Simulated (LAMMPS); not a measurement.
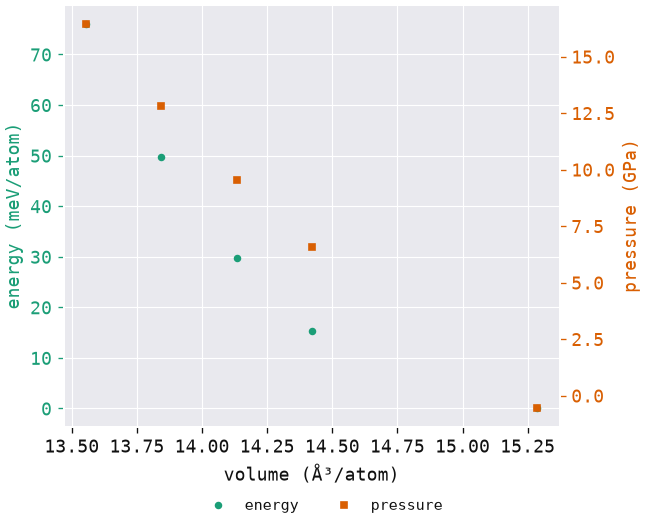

Plotted: energy and pressure against volume for MgCu₂, space group Fd-3m (No. 227).

Cell as given: a = 4.965 Å, b = 4.965 Å, c = 4.965 Å, α = 60.00°, β = 60.00°, γ = 60.00°; 6 atoms.

Calculation (LAMMPS 22 Jul 2025 update 4): interatomic potential or force field; energies at scaled volumes of the given cell, shape and fractions fixed unless a setting frees them, counted from the fit's minimum, third-order Birch-Murnaghan fit.

```json
{"setting": "method", "value": "EAM"}
{"setting": "potentials", "value": "Zhou04_create_eam"}
```

The points at volume 14.71 Å³/atom and 15.00 Å³/atom are left out of the plot. What values does the calculation give there?

```csv
volume (Å³/atom),energy (meV/atom),pressure (GPa)
14.71,5.87,3.91
15.00,1.01,1.55
```

Note: cross terms by mixing rule.

The LAMMPS run behind this needed 0.09 s (wall time) on one thread of Arm Neoverse V2. The host was shared, so the time is rough.
